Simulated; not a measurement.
# The vacancy V_O in SrO (Fm-3m) at charge 0, part 2 of 2

How does the lattice of SrO (Fm-3m) respond to V_O at charge 0, and which states lie at the filling edge? The model is a cell of 64 host atoms with 1 O taken out.

Plane-wave PAW DFT, r2SCAN; relaxation and single points of a defect supercell.

So far: The starting structure; Relaxation, r2SCAN.

## Step 3: Levels and charges at this geometry

Level of this step: plane-wave PAW DFT, r2SCAN; single point of a neutral defect supercell on the structure relaxed with r2SCAN; PAW set soft_1.

Defect states can disperse in a cell of this size, so the energy is taken again at a 2×2×2 shifted mesh, on the relaxed structure. This run also reports how far each state near the gap is spread.

The sampling is now a 2×2×2 shifted mesh.

File q0.point/input.yaml:

```yaml
crystal:
  checkpoint: "../q0.relax.run"
  host: checkpoint
basis:
  ecutwfc: 500
  xc_grid: 2
hamiltonian:
  xc: r2scan
  pseudopotentials: { kind: paw, paw: { folder: soft_1 } }
kpoints:
  mp_grid: { grid: [2, 2, 2], shift: [0.5, 0.5, 0.5] }
scf:
  occupations: { method: fermi_dirac, width: 0.01 }
  max_iter: 60
output:
  forces: true
  eigenvalues: true
  charged_corrections:
    epsilon: 3.86
    static_epsilon: 21.43
    defect_position: [0.5, 0.5, 0.5]
  eigenstates: { localisation: true }
  populations: true
  band_densities: [{ bands: [v1, v1] }, { bands: [c1, c1] }]
  write_density: true
  write_potential: true
  volumetric_format: npy
  elf: true
checkpoint:
  read: "../q0.relax.run"
  write: "../q0.point.run"
  compress: false
  write_wavefunctions: false
  write_every: 100000
```

Launch:

```console
$ dft run input.yaml --threads 4 --pin off --max-ram 15073MiB --backend cpu --events-out ev --progress --plain --runs-dir out
```

Numbers of over 12 decimals in the logs are rounded to 6 here.

Log:

```text
[...]
crystal.checkpoint: the structure is that of <dir>, a `relax` run, at its step 5: its result, under r2scan at a charge of 0 e; 63 atoms read, 0 with a starting moment; crystal.structure_sha256 for this input is
[...]
Crystal: 63 atoms, lattice volume = 1099.279 Å³
Basis set: ecut = 500 eV, 28017 PW (Γ), exchange–correlation on 160×160×160 points (8 copies of the dense FFT grid, shifted against one another)
Bands: 316, of which v1, the nominal top of the filled ones, is band 253 counted from 1 (252 counted from 0)
Symmetry: 1 space group operations
[...]
k-points: 4 of 8 (time reversal used)
[...]
Stability of the state it starts from, as read at its close in the unpolarized treatment: not read negative (Ritz values of 1 − χ₀K, real part plus size of imaginary part, from 0.99 to 1.6, by its mixing steps under no symmetry)
[...]
SCF iter   5: F=-131493.431900 eV  HF=-131493.431900 eV  |F-HF|=9.31e-10  |Δ(HF+E_count)|=   1.62e-8  Δρ=9.72e-7  dr2=6.55e-9  dr2_τ=7.93e-10  ethr=1.98e-11  ⟨swp⟩=25.2  Hψ=11386  notcnv=0
SCF 1 converged in 5 iterations: F = -131493.431900 eV  dr2 = 6.55e-9
[...]
SCF converged after 5 iterations
Free energy (F): -131493.431900 eV
[...]
Internal energy: -131493.431900 eV  (E = F + TS)
E sigma→0 (E₀):  -131493.431900 eV
Fermi energy:    11.180733 eV
[...]
--- Forces (eV/Å), atoms counted from 1 ---
  atom   1  Sr     0.00172869    -0.00091103    -0.00025703
  atom   2  Sr     0.00156566    -0.00068171    -0.00050375
  [... 24 atoms left out ...]
  atom  27  Sr     0.00119234     0.00650559     0.00686488
  [... 3 atoms left out ...]
  atom  31  O     -0.00191128    -0.00101959     0.00287970
  atom  32  O     -0.00224144     0.00274916    -0.00035969
  [... 9 atoms left out ...]
  atom  42  Sr     0.01018891    -0.00143028     0.00684147
  [... 6 atoms left out ...]
  atom  49  Sr     0.00902163     0.00681113    -0.00090777
  [... 4 atoms left out ...]
  atom  54  O      0.00185463     0.00178355    -0.00339885
  [... 2 atoms left out ...]
  atom  57  Sr    -0.00593979    -0.00957336    -0.00023550
  atom  58  Sr    -0.00622791    -0.00086194    -0.00901903
  atom  59  Sr     0.00189327    -0.00959514    -0.00808688
  [... 1 atom left out ...]
  atom  61  O      0.00095985    -0.00282947    -0.00249955
  [... 2 atoms left out ...]
  max |Σ_I F_I| component: 9.68e-2 eV/Å
--- Band table (eV) ---
[...]
[... further k-points left out ...]
--- Löwdin populations: 63 sites ---
  site symbol       q [e]
     0     Sr      8.3350
     1     Sr      8.3350
  [... 24 atoms left out ...]
    26     Sr      8.4870
  [... 3 atoms left out ...]
    30      O      7.3834
    31      O      7.3834
  [... 9 atoms left out ...]
    41     Sr      8.4870
  [... 6 atoms left out ...]
    48     Sr      8.4870
  [... 4 atoms left out ...]
    53      O      7.3834
  [... 2 atoms left out ...]
    56     Sr      8.4870
    57     Sr      8.4870
    58     Sr      8.4870
  [... 1 atom left out ...]
    60      O      7.3835
  [... 2 atoms left out ...]
  spilling = 0.018979 (of n_electrons = 506.000000)
--- Band densities, each state counted as filled ---
  window                                       electrons  max residual (eV)  cut levels
  bands: [v1, v1]                               2.000000             2.0e-9           0
  bands: [c1, c1]                               2.000000             1.6e-4           0
```

The job ended after 2.8 min (4 threads of Arm Neoverse V2, shared host; peak memory 7.4 GiB).

Under r2SCAN at a 2×2×2 shifted mesh the largest force component on this structure is 0.01 eV/Å.

States next to the filling edge at the first k-point, on the run's own zero (eigenstates.tsv). The participation number counts the atoms that a state is spread over, of 63; bands count from 0.

| spin | band | energy (eV) | occupation | participation | largest share on | share |
| --- | --- | --- | --- | --- | --- | --- |
| both | 247 | 7.188 | 2.00 | 27.2 | O39 | 0.06 |
| both | 248 | 7.188 | 2.00 | 27.2 | O40 | 0.06 |
| both | 249 | 7.224 | 2.00 | 28.2 | O39 | 0.04 |
| both | 250 | 7.258 | 2.00 | 27.1 | O14 | 0.05 |
| both | 251 | 7.258 | 2.00 | 27.1 | O40 | 0.05 |
| both | 252 | 10.661 | 2.00 | 8.5 | Sr27 | 0.14 |
| both | 253 | 11.701 | 0.00 | 57.2 | Sr27 | 0.03 |
| both | 254 | 11.728 | 0.00 | 58.3 | Sr27 | 0.02 |
| both | 255 | 11.728 | 0.00 | 58.3 | Sr42 | 0.02 |
| both | 256 | 12.245 | 0.00 | 55.7 | Sr27 | 0.03 |
| both | 257 | 12.257 | 0.00 | 56.7 | Sr10 | 0.02 |

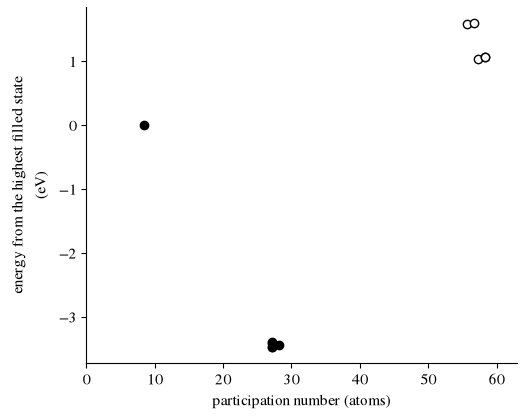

States next to the filling edge at the first k-point: energy against spread. Filled marks are occupied, open marks empty.

Under r2SCAN at the first k-point of a 2×2×2 shifted mesh, the highest filled state is spread over 8 of 63 atoms, and the lowest empty one, 1.04 eV above it, is spread over 57 of 63 atoms.

Löwdin populations of the atoms near the centre, and their excess over far atoms of the same element, which can also hold differences between inequivalent host sites (the log counts sites from 0):

```csv
atom,distance from the centre (Å),electrons,excess
Sr27,2.64,8.487,0.153
Sr58,2.65,8.487,0.153
Sr57,2.65,8.487,0.153
Sr49,2.65,8.487,0.153
Sr42,2.65,8.487,0.153
Sr59,2.66,8.487,0.153
O32,3.66,7.383,0.007
O31,3.66,7.383,0.007
```

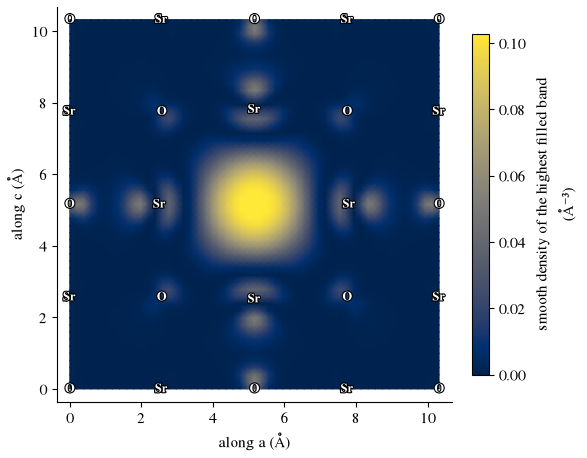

Smooth density of the highest filled band in the ac plane at fractional y = 0.500, through the centre, with atoms of Sr and O within 0.45 Å of it.

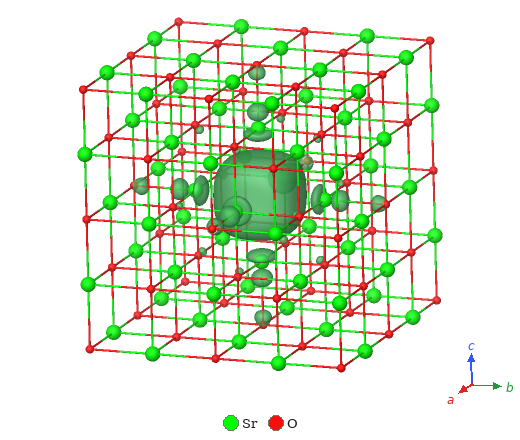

Surface of smooth density of the highest filled band = 0.018 Å⁻³, which holds about 70 % of the integral of its size.

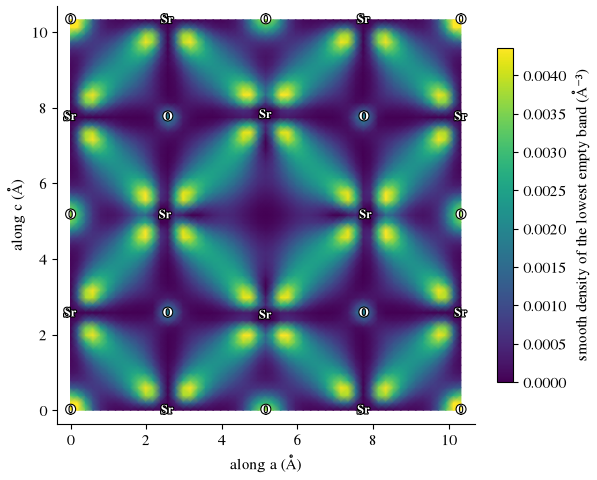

Smooth density of the lowest empty band in the ac plane at fractional y = 0.500, through the centre, with atoms of Sr and O within 0.45 Å of it.

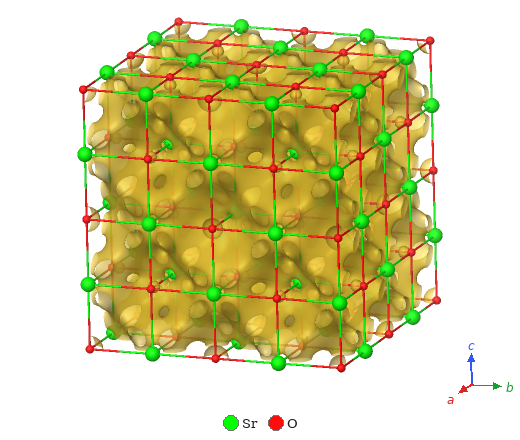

Surface of smooth density of the lowest empty band = 0.0019 Å⁻³, which holds about 70 % of the integral of its size.

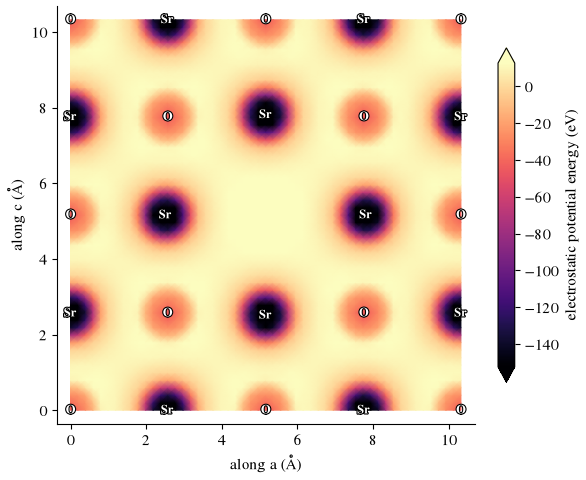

Electrostatic potential energy in the ac plane at fractional y = 0.500, through the centre, with atoms of Sr and O within 0.45 Å of it. With pseudopotentials it is smooth inside the atoms' cores, unlike the true potential.

## Step 4: Summary of results

```
charge                                                                 : 0
total moment                                                           : none, the run has no spin polarisation
energy gained in the first finished relaxation of this state as set up : 0.62 eV, from the randomly displaced start
largest displacement from the ideal sites                              : 0.07 Å
atoms nearest to the centre                                            : Sr 2.64, Sr 2.65, Sr 2.65, Sr 2.65, Sr 2.65, Sr 2.66 Å
highest filled state at the first k-point                              : spread over 8 of 63 atoms
lowest empty state at the first k-point                                : 1.04 eV above it, spread over 57 of 63 atoms
```

At charge 0 the cell relaxes by 0.62 eV from its start (a figure that depends in part on that start) in its first finished relaxation; after the last one (r2SCAN) atoms stand up to 0.07 Å from the ideal sites; at the first k-point the highest filled state is spread over 8 of 63 atoms and the lowest empty one lies 1.04 eV above it. place-levels (r2SCAN) holds charge 0 at 0 μB, and puts (+1/0) at 3.26 eV and (0/−1) at 3.82 eV (with band filling) above the valence top, with a gap of 3.80 eV. The energy fell by 0.618 eV from the randomly displaced start; against the sites as typed, Sr27 ends farthest off, by 0.07 Å, once the mean shift is taken out. Limits: r2SCAN makes the gap too small and tends to spread out bound carriers.

[Logs are printed without paths, hosts, clocks, repeated set-up lines and the standing remarks that a program may print on its own settings, such as how far it seeks lower states.]

[Hosts, paths, dates, database ids (printed as entryN), source tags and the programs' standing remarks are cut or masked in the printed files.]

[A defect's name tells the site on which it was built; relaxed atoms can leave that site.]

[For some hosts the program warned that the k-mesh of the response run may be too coarse for force constants and the static dielectric constant; such warnings are not shown here.]
